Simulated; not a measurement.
**Al2H (doublet): trial inputs and their diagnosis at distance Al1–H3 = 4.328 Å**

3 inputs are run for Al2H (doublet) as typed; the log has to tell whether the result can be used and what must change.

Method: the settings change from run to run; program: unnamed code, Gaussian basis.

15 further runs of the same task are left out: 13 that didn't finish, 2 set aside as unsound or not needed.

## (1) The geometry

The geometry derives from a PBE0/def2-TZVP stationary point (not a proven minimum). One bond is set to the value named and the two fragments are kept rigid.

3 atoms, charge 0, spin multiplicity 2.

Atoms are counted from 1 here; the program's logs count them from 0.

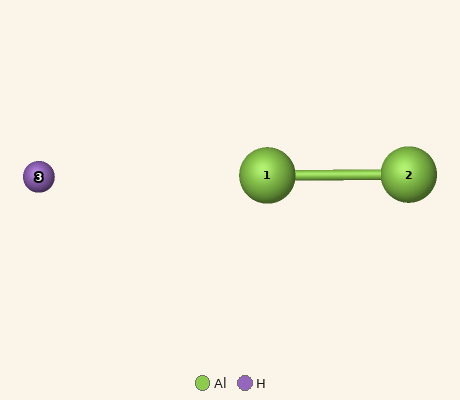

The geometry (aluminium green, hydrogen purple); atoms are numbered from 1 in the order of the file.

## (2) Attempt 1

The input, in.yaml:

```yaml
crystal:
  periodic: [false, false, false]
  atoms:
    - {symbol: Al, position_ang: [0.000000, 0.000000, -3.177292]}
    - {symbol: Al, position_ang: [0.000000, 0.000000, -3.227292]}
    - {symbol: H, position_ang: [0.000000, 0.000000, 3.777646]}
basis:
  gaussian: {orbitals: 6-31G, fitting: {mean_field: def2-universal-jkfit}}
magnetization: {spin_polarized: false, initial_magnetization: 1}
hamiltonian: {xc: {name: PBE}}
correlation: {method: ccsdt, electrons: outside_noble_gas}
scf: {lower_state_search: off}
```

Run with:

```console
dft run in.yaml --threads 1 --pin off --events-out ev --progress --plain --max-ram 2393MiB
```

Standard output:

```text
Functional definition: PBE
  name "PBE"
  cite "Perdew, Burke & Ernzerhof, Phys. Rev. Lett. 77, 3865 (1996) doi:10.1103/PhysRevLett.77.3865"
  parent pbe
  parameter kappa = 0.804
  parameter beta = 0.06672455060314922
  exchange = pbe_x(kappa = kappa, mu = beta*pi^2/3)
  correlation = pbe_c(beta = beta)
these checks for a lower state are left out or cut short: stability, starts, cluster_reference, orbital_swaps, neighbouring_geometries, increment
274 factors; integrals over basis functions are off by at most 2.2e-1 eV
mean field evaluation 1: about 24403.9271 eV, gradient 5.7e2 eV
mean field evaluation 2: about 24402.2110 eV, gradient 5.6e2 eV
mean field evaluation 4: about 23954.7164 eV, gradient 2.0e1 eV
mean field evaluation 8: about 23952.1054 eV, gradient 6.0e0 eV
mean field evaluation 16: about 23945.6613 eV, gradient 9.5e-6 eV
mean field 23945.66128847 eV, 879.9868213990 hartree, gradient 9.5e-6 eV, S^2 0.750000; 0 other end points of the search recorded, 1 dependent functions left out
10 core orbitals not correlated, not the lowest: weight in the atoms' cores, before any rotation towards them, 0.374 or more for the frozen orbitals, at most 0.042 for the correlated occupied ones
reference 24003.73530334 eV, 882.1210020817 hartree; 4, 3 occupied and 13, 14 virtual orbitals, 274 factors
second order -0.12725144 eV of doubles, -0.10511489 eV of singles
cycle   1  -0.26474097 eV  change   -3.3e-2 eV  update   9.0e-3
cycle   2  -0.27079938 eV  change   -6.1e-3 eV  update   1.5e-3
cycle   3  -0.27078506 eV  change    1.4e-5 eV  update   5.5e-5
cycle   4  -0.27078531 eV  change   -2.5e-7 eV  update   7.3e-6
cycle   5  -0.27078545 eV  change   -1.4e-7 eV  update   1.0e-6
cycle   6  -0.27078546 eV  change   -6.1e-9 eV  update   1.1e-7
Total energy: 24003.46451788 eV, 882.1110508996 hartree
Checks for a lower state left out: stability, starts, cluster_reference, orbital_swaps, neighbouring_geometries, increment
```

Wall time 2.1 s (1 thread of Intel Xeon Platinum 8488C, shared host).

**Diagnosis.** The run converged, which proves nothing about the input. One atom lies on top of another. The shortest distance is 0.05 Å, against 2.68 Å in the geometry of step 1. Its energy belongs to another geometry. Cure: restore its position.

## (3) Attempt 2

The input, in.yaml:

```yaml
crystal:
  periodic: [false, false, false]
  atoms:
    - {symbol: Al, position_ang: [0.000000, 0.000000, -0.550354]}
    - {symbol: Al, position_ang: [0.000000, 0.000000, -3.227292]}
    - {symbol: H, position_ang: [0.000000, 0.000000, 3.777646]}
basis:
  gaussian: {orbitals: "6-31++G**"}
magnetization: {spin_polarized: false, initial_magnetization: 1}
correlation: {method: ccsd_t, frozen_orbitals: {Al: 9}}
scf: {lower_state_search: off}
```

Launched as before.

Standard output:

```text
Functional definition: HF
  name "HF"
  cite "Fock, Z. Phys. 61, 126 (1930) doi:10.1007/BF01340294"
  parent pbe
  exchange = exact_x
  correlation = 0
these checks for a lower state are left out or cut short: stability, starts, cluster_reference, orbital_swaps, neighbouring_geometries, increment
Error: "frozen_orbitals" has no count for H
```

Wall time 0.03 s (1 thread of Intel Xeon Platinum 8488C, shared host).

**Diagnosis.** The run was refused. The frozen-orbital counts are incomplete or too large. Cure: leave frozen_orbitals out, or give each element a count that its core has.

[end of part 1 of 2]
